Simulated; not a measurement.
## Run report: SiC, geometry relaxation (part 1 of 2)

- system: SiC (16 atoms in the cell)
- method: DFT r2SCAN, scalar-relativistic, plane waves, PAW, no spin polarisation

The structure derives from an entry of the Crystallography Open Database. It belongs to a series of runs on one base structure; here: the database's cell, atoms relaxed. Figures and captions count atoms from 1; the log counts them from 0 in places.

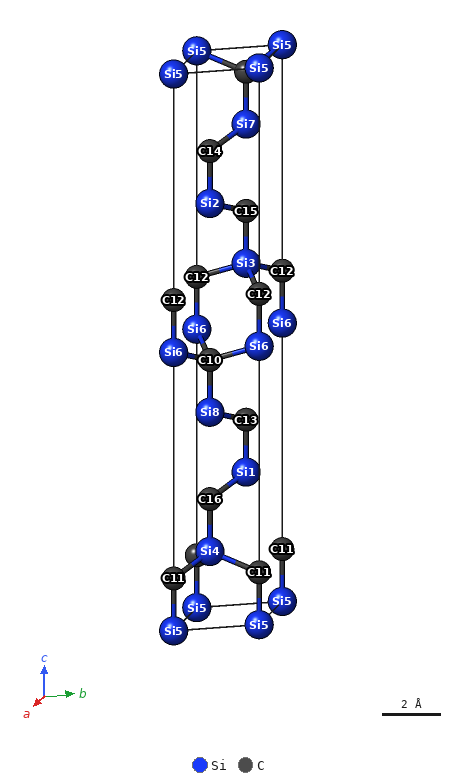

*The starting structure (ball-and-stick view of the cell of the calculation, seen slightly off an axis; atoms are numbered from 1 in the order of the input). An atom can appear more than once, as a periodic image.*

Near neighbours in the periodic cell (some may lie outside the picture): Si has 4 C at 1.88 to 1.89 Å; C has 4 Si at 1.88 to 1.89 Å.

**Input**
```yaml
crystal:
  lattice:
    - [3.079, 0.0, 0.0]
    - [-1.5395, 2.6664922183, 0.0]
    - [0.0, 0.0, 20.146]
  atoms:
    - { symbol: Si, position: [0.3333333333, 0.6666666667, 0.25] }
    - { symbol: Si, position: [0.6666666667, 0.3333333333, 0.75] }
    - { symbol: Si, position: [0.3333333333, 0.6666666667, 0.625] }
    - { symbol: Si, position: [0.6666666667, 0.3333333333, 0.125] }
    - { symbol: Si, position: [0.0, 0.0, 0.0] }
    - { symbol: Si, position: [0.0, 0.0, 0.5] }
    - { symbol: Si, position: [0.3333333333, 0.6666666667, 0.875] }
    - { symbol: Si, position: [0.6666666667, 0.3333333333, 0.375] }
    - { symbol: C, position: [0.3333333333, 0.6666666667, 0.969] }
    - { symbol: C, position: [0.6666666667, 0.3333333333, 0.469] }
    - { symbol: C, position: [0.0, 0.0, 0.094] }
    - { symbol: C, position: [0.0, 0.0, 0.594] }
    - { symbol: C, position: [0.3333333333, 0.6666666667, 0.344] }
    - { symbol: C, position: [0.6666666667, 0.3333333333, 0.844] }
    - { symbol: C, position: [0.3333333333, 0.6666666667, 0.719] }
    - { symbol: C, position: [0.6666666667, 0.3333333333, 0.219] }
basis:
  ecutwfc: 500
kpoints:
  mp_grid: { grid: [12, 12, 2] }
hamiltonian:
  xc: r2scan
scf:
  occupations: { method: gaussian, width: 0.02 }
output:
  forces: true
  stress: true
  eigenvalues: true
  write_density: true
  write_potential: true
  elf: true
  volumetric_format: npy
relax:
  adjacent_minimum: "off"
  f_tol: 0.01
  max_steps: 40
```

Command:
```bash
dft run input.yaml --threads 4 --pin off --max-ram 10240MiB --backend cpu --events-out ev --progress --plain --runs-dir out
```

**What the program printed**
```
Warning: output.stress: scf.convergence.dr2_threshold = 1e-7 eV (the SCF's general default) is looser than the 1.6e-9 eV advised for a printed stress (1e-10 eV for each atom of the cell: 16). What an SCF threshold leaves in a stress goes as its square root, and in the free energy as the threshold itself, and one threshold admits the most on a small cell: of the crystals measured, under no hybrid functional and no lock of the moments, on runs that ended without the residual-converged pass, on stresses that held no estimate of that error, the worst erred by over 100 MPa in a component at 1e-7 eV an atom and by under 5 at 1e-10. Every solve of this run answers to scf.convergence.dr2_threshold, and the tensor of one is reported: a single SCF on the reported geometry and on this run's grids (its basis.xc_grid and basis.ecutrho_ratio typed), with scf.convergence.dr2_threshold at 1.6e-9 eV or tighter, prints it and tightens no other solve. Else set scf.convergence.dr2_threshold to 1.6e-9 eV or tighter. The threshold is an SCF's pass mark: one that does not reach it within its budget of iterations ends unconverged, or closes short of it on a stop that the run arms, and scf.convergence.dr2_threshold's page says what that costs each kind of run
Engine: dft, x86_64-unknown-linux-gnu
Pseudopotentials: kind: paw
Pseudopotential: Si, paw, valence charge 4, recommended cutoff 500 eV (meta_gga), Si.paw
Pseudopotential: C, paw, valence charge 4, recommended cutoff 500 eV (meta_gga), C.paw
Functional definition: r2SCAN
  parameter k0 = 0.174
  parameter k1 = 0.065
  parameter a1 = 4.9479
  exchange = r2scan_x(k0 = k0, k1 = k1, a1 = a1)
  correlation = r2scan_c
Crystal: 16 atoms, lattice volume = 165.401 Å³
Basis set: ecut = 500 eV, 4225 PW (Γ), exchange–correlation on 96×96×600 points (64 copies of the dense FFT grid, shifted against one another)
Bands: 48, of which v1, the nominal top of the filled ones, is band 32 counted from 1 (31 counted from 0)
Symmetry: 12 space group operations
Space group: P63mc (ITA 186), of the structure as read, at distance tolerance 5.5e-5 Å
k-points: 38 of 288
Non-local potential: Si, projectors of the file, l = 0: 2, l = 1: 2, l = 2: 2
Non-local potential: C, projectors of the file, l = 0: 2, l = 1: 2, l = 2: 1
PAW form: soft (Blöchl's): semilocal exchange-correlation on the pseudo side does not see the compensation charge
PAW frozen core: Si, regenerated for the run's functional (the file was generated under x = pbe(κ = 0.804, μ = 0.2195149727645171), c = pbe(β = 0.06672455060314922))
PAW frozen core: C, regenerated for the run's functional (the file was generated under x = pbe(κ = 0.804, μ = 0.2195149727645171), c = pbe(β = 0.06672455060314922))
PAW one-centre angular grid: Si, 302 points (default); XC on 160 Gauss nodes
PAW one-centre angular grid: C, 302 points (default); XC on 239 of its mesh's 2573 points in the sphere
Initial density: superposition of atomic densities (neutral atoms: chi_scale 0, normalization atom), corrected by the library's trained network
Initial wavefunctions: pseudopotential atomic-orbital guess
Functional: x = r2scan, c = r2scan; τ floored in thin density (d = 2e-4 eV/Å³)
SCF iter   1: F=—  HF=-7130.318345 eV  |F-HF|=—  |Δ(HF+E_count)|=         —  Δρ=5.81e-3  dr2=3.75e-2  dr2_τ=1.55e0  ethr=1.77e-3  ⟨swp⟩=7.0  Hψ=9121  notcnv=0  defer=103
preconditioner: auto → none  [insulator: Δε(μ)=2.083 eV  Ē_g=12.799 eV  σ=0.020 eV  W_gap=1.00  n_scr=14 (ndim 8)  ℏωp=23.1 eV  f_vac=0.000  D(μ)=0.00/eV (n_scr^D=0)  ε∞_Penn≈4.3]
SCF iter   2: F=—  HF=-7130.672726 eV  |F-HF|=—  |Δ(HF+E_count)|=   3.54e-1  Δρ=4.05e-3  dr2=1.54e-2  dr2_τ=3.09e-4  ethr=5.85e-5  ⟨swp⟩=3.0  Hψ=3760  notcnv=0  defer=401
SCF iter   3: F=—  HF=-7130.680018 eV  |F-HF|=—  |Δ(HF+E_count)|=   7.29e-3  Δρ=1.92e-3  dr2=3.73e-2  dr2_τ=4.67e-4  ethr=2.40e-5  ⟨swp⟩=3.2  Hψ=3280  notcnv=0  defer=401  recentre
SCF iter   4: F=—  HF=-7130.672799 eV  |F-HF|=—  |Δ(HF+E_count)|=   7.22e-3  Δρ=6.86e-4  dr2=1.81e-3  dr2_τ=2.58e-5  ethr=2.40e-5  ⟨swp⟩=3.3  Hψ=2911  notcnv=0  defer=401
SCF iter   5: F=—  HF=-7130.672418 eV  |F-HF|=—  |Δ(HF+E_count)|=   3.81e-4  Δρ=3.01e-4  dr2=1.27e-4  dr2_τ=1.24e-5  ethr=2.83e-6  ⟨swp⟩=2.0  Hψ=2829  notcnv=0  defer=401
SCF iter   6: F=—  HF=-7130.672407 eV  |F-HF|=—  |Δ(HF+E_count)|=   1.10e-5  Δρ=7.12e-5  dr2=4.76e-6  dr2_τ=1.68e-7  ethr=1.98e-7  ⟨swp⟩=2.1  Hψ=2549  notcnv=0  defer=401
SCF iter   7: F=-7130.672407 eV  HF=-7130.672408 eV  |F-HF|=5.49e-7  |Δ(HF+E_count)|=   9.76e-7  Δρ=1.72e-5  dr2=8.40e-7  dr2_τ=3.88e-8  ethr=3.91e-9  ⟨swp⟩=18.2  Hψ=15723  notcnv=0
SCF 1 converged in 7 iterations: F = -7130.672407 eV  dr2 = 8.40e-7
  greatest PAW one-centre occupation: 0.659 electrons in one spin orbital (limit 2), on the C atom at site 13 (counted from 0), in its partial waves of l = 0
relax step   1: F+E_penalty+E_count = -7130.67240705 eV  Δ(F+E_penalty+E_count) = +0.000e0 eV  max|allowed force component| = 1.691e-1 eV/Å  Δτ_max = 0.0000 Å  (7 SCF iters, dr2 threshold 2.50e-6 eV, accepted)
Initial density: handed on by an earlier stage of this run
Initial wavefunctions: those handed on with the density
iter 1 solved again at ethr=6.73e-7 eV; its pass at ethr=3.10e-3 eV (dr2=4.30e-4 eV) is discarded
SCF iter   1: F=—  HF=-7130.673959 eV  |F-HF|=—  |Δ(HF+E_count)|=         —  Δρ=4.49e-4  dr2=4.62e-4  dr2_τ=3.84e-4  ethr=6.73e-7  ⟨swp⟩=1.8  Hψ=5029  notcnv=0  defer=399
preconditioner: auto → none  [insulator: Δε(μ)=2.136 eV  Ē_g=12.792 eV  σ=0.020 eV  W_gap=1.00  n_scr=14 (ndim 8)  ℏωp=23.1 eV  f_vac=0.000  D(μ)=0.00/eV (n_scr^D=0)  ε∞_Penn≈4.3]
SCF iter   2: F=—  HF=-7130.673916 eV  |F-HF|=—  |Δ(HF+E_count)|=   4.22e-5  Δρ=1.63e-4  dr2=2.33e-4  dr2_τ=3.48e-6  ethr=6.73e-7  ⟨swp⟩=2.0  Hψ=2336  notcnv=0  defer=399
SCF iter   3: F=—  HF=-7130.673876 eV  |F-HF|=—  |Δ(HF+E_count)|=   4.01e-5  Δρ=1.41e-4  dr2=5.75e-5  dr2_τ=8.13e-7  ethr=3.64e-7  ⟨swp⟩=2.1  Hψ=2253  notcnv=0  defer=399
SCF iter   4: F=—  HF=-7130.673870 eV  |F-HF|=—  |Δ(HF+E_count)|=   6.82e-6  Δρ=6.24e-5  dr2=6.79e-6  dr2_τ=1.65e-7  ethr=8.99e-8  ⟨swp⟩=2.2  Hψ=2040  notcnv=0  defer=399
SCF iter   5: F=-7130.673869 eV  HF=-7130.673869 eV  |F-HF|=1.05e-7  |Δ(HF+E_count)|=   6.44e-7  Δρ=2.47e-5  dr2=5.07e-7  dr2_τ=1.26e-8  ethr=2.79e-9  ⟨swp⟩=16.1  Hψ=15374  notcnv=0
SCF 2 converged in 5 iterations: F = -7130.673869 eV  dr2 = 5.07e-7
relax step   2: F+E_penalty+E_count = -7130.67386898 eV  Δ(F+E_penalty+E_count) = -1.462e-3 eV  max|allowed force component| = 7.025e-2 eV/Å  Δτ_max = 0.0034 Å  (5 SCF iters, dr2 threshold 1.79e-6 eV, accepted)
SCF iter   1: F=—  HF=-7130.674566 eV  |F-HF|=—  |Δ(HF+E_count)|=         —  Δρ=3.62e-4  dr2=2.99e-4  dr2_τ=1.97e-4  ethr=3.67e-6  ⟨swp⟩=2.1  Hψ=3680  notcnv=0  defer=399
preconditioner: auto → none  [insulator: Δε(μ)=2.130 eV  Ē_g=12.792 eV  σ=0.020 eV  W_gap=1.00  n_scr=14 (ndim 8)  ℏωp=23.1 eV  f_vac=0.000  D(μ)=0.00/eV (n_scr^D=0)  ε∞_Penn≈4.3]
SCF iter   2: F=—  HF=-7130.674470 eV  |F-HF|=—  |Δ(HF+E_count)|=   9.61e-5  Δρ=1.46e-4  dr2=1.44e-4  dr2_τ=1.80e-6  ethr=4.68e-7  ⟨swp⟩=2.1  Hψ=2800  notcnv=0  defer=399
SCF iter   3: F=—  HF=-7130.674445 eV  |F-HF|=—  |Δ(HF+E_count)|=   2.47e-5  Δρ=1.02e-4  dr2=3.33e-5  dr2_τ=5.50e-7  ethr=2.25e-7  ⟨swp⟩=2.0  Hψ=2244  notcnv=0  defer=399
SCF iter   4: F=—  HF=-7130.674441 eV  |F-HF|=—  |Δ(HF+E_count)|=   4.21e-6  Δρ=4.78e-5  dr2=3.65e-6  dr2_τ=1.19e-7  ethr=5.20e-8  ⟨swp⟩=2.1  Hψ=2051  notcnv=0  defer=399
SCF iter   5: F=-7130.674441 eV  HF=-7130.674441 eV  |F-HF|=1.11e-7  |Δ(HF+E_count)|=   2.39e-7  Δρ=1.92e-5  dr2=2.93e-7  dr2_τ=7.46e-9  ethr=4.82e-10  ⟨swp⟩=13.2  Hψ=14195  notcnv=0
SCF 3 converged in 5 iterations: F = -7130.674441 eV  dr2 = 2.93e-7
relax step   3: F+E_penalty+E_count = -7130.67444065 eV  Δ(F+E_penalty+E_count) = -5.717e-4 eV  max|allowed force component| = 1.508e-2 eV/Å  Δτ_max = 0.0026 Å  (5 SCF iters, dr2 threshold 3.08e-7 eV, accepted)
SCF iter   1: F=—  HF=-7130.674458 eV  |F-HF|=—  |Δ(HF+E_count)|=         —  Δρ=6.35e-5  dr2=1.04e-5  dr2_τ=7.38e-6  ethr=1.45e-7  ⟨swp⟩=2.3  Hψ=3335  notcnv=0
SCF iter   2: F=—  HF=-7130.674458 eV  |F-HF|=—  |Δ(HF+E_count)|=   7.47e-7  Δρ=2.94e-5  dr2=5.64e-6  dr2_τ=7.19e-8  ethr=1.62e-8  ⟨swp⟩=2.0  Hψ=2773  notcnv=0
SCF iter   3: F=—  HF=-7130.674456 eV  |F-HF|=—  |Δ(HF+E_count)|=   1.01e-6  Δρ=1.92e-5  dr2=9.06e-7  dr2_τ=1.64e-8  ethr=8.81e-9  ⟨swp⟩=2.0  Hψ=2164  notcnv=0
SCF iter   4: F=—  HF=-7130.674456 eV  |F-HF|=—  |Δ(HF+E_count)|=   8.06e-8  Δρ=8.93e-6  dr2=1.21e-7  dr2_τ=4.39e-9  ethr=1.42e-9  ⟨swp⟩=2.1  Hψ=2157  notcnv=0
SCF iter   5: F=-7130.674456 eV  HF=-7130.674456 eV  |F-HF|=4.23e-9  |Δ(HF+E_count)|=   3.38e-9  Δρ=3.27e-6  dr2=8.50e-9  dr2_τ=2.53e-10  ethr=1.56e-10  ⟨swp⟩=12.1  Hψ=11810  notcnv=0
SCF 4 converged in 5 iterations: F = -7130.674456 eV  dr2 = 8.50e-9
relax step   4: F+E_penalty+E_count = -7130.67445643 eV  Δ(F+E_penalty+E_count) = -1.577e-5 eV  max|allowed force component| = 2.120e-4 eV/Å  Δτ_max = 0.0004 Å  (5 SCF iters, accepted)
iter 1 solved again at ethr=1.33e-11 eV; its pass at ethr=3.10e-3 eV (dr2=8.50e-9 eV) is discarded
SCF iter   1: F=—  HF=-7130.674456 eV  |F-HF|=—  |Δ(HF+E_count)|=         —  Δρ=3.27e-6  dr2=8.50e-9  dr2_τ=2.53e-10  ethr=1.33e-11  ⟨swp⟩=1.0  Hψ=5206  notcnv=0
SCF iter   2: F=-7130.674456 eV  HF=-7130.674456 eV  |F-HF|=9.74e-10  |Δ(HF+E_count)|=   3.76e-9  Δρ=1.70e-6  dr2=2.68e-9  dr2_τ=5.59e-11  ethr=1.33e-11  ⟨swp⟩=7.2  Hψ=8798  notcnv=0
SCF 5 converged in 2 iterations: F = -7130.674456 eV  dr2 = 2.68e-9
```

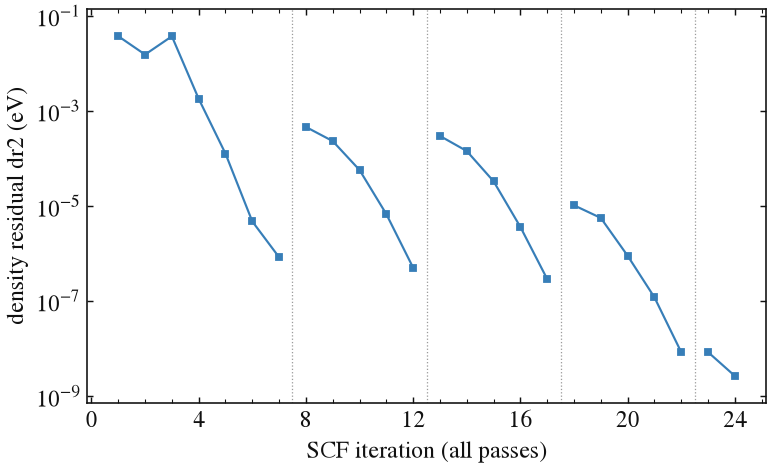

*Convergence of the self-consistent field: density residual dr2 against the SCF iteration. Dotted lines part the SCF passes that the log prints in full.*

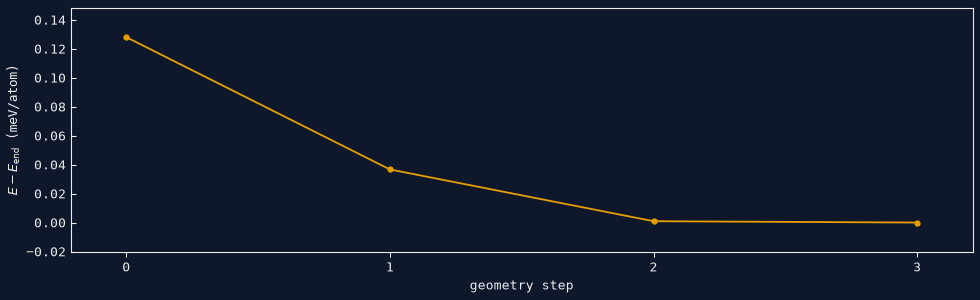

*Progress of the relaxation, step by step (the first geometry is step 0 here and step 1 in the log).*

The largest moves, 0.006 Å, are those of C15 and C16. By element the largest moves are C 0.006 Å, Si 0.004 Å. The cell doesn't change. The space group stays P6_3mc (No. 186). Over 3 geometry steps the energy falls by 0.1 meV per atom. The largest force component goes from 0.17 to 0.00021 eV/Å. (Atoms are counted from 1 in the order of the input.)

```
SCF converged after 2 iterations
Free energy (F): -7130.674456 eV
Harris-Foulkes:  -7130.674456 eV  (|F-HF|=9.74e-10)
Internal energy: -7130.674456 eV  (E = F + TS)
E sigma→0 (E₀):  -7130.674456 eV
Fermi energy:    10.474746 eV
--- Per-component energies (eV) ---
  E_band       = 204.243584
  E_kinetic    = 1088.176883
  E_local      = -830.232381  (includes V_loc(G=0)·N_el)
  E_nonlocal   = 402.875578
  E_hartree    = 260.541942
  E_xc         = -810.858025
  E_vxc        = -949.107386  (∫ρ·V_xc dr)
  E_paw        = -4962.309555  (= ΣΔE_a)
  E_vpaw       = -73.108015  (= ΣTr[D̂ρ^β])
  E_aug_tail   = 0.000066  (compensation charges beyond the density's cutoff)
  E_vtau       = 44.554958  (kinetic-family band-sum trace: ∫τ·v_τ [+ j·A + Jᵃ·Aᵃ] dr)
  E_ewald      = -2278.059310
  E_core_change = -0.809654  (= ΣΔE_core)
  E_smearing   = -0.000000  (= −TS)
  E_closure    = 0.000000  (closes the sum)
  Σ components = -7130.674456   (vs F -7130.674456, Δ=0.00e0)
```

Run time: the r2SCAN relaxation behind this (16 atoms in its input) needed 47 s of wall time on 4 threads of virtual AMD Turin (Zen 5), with a peak memory of 1.1 GiB. The host was shared, so the time is rough. The program was a development build.
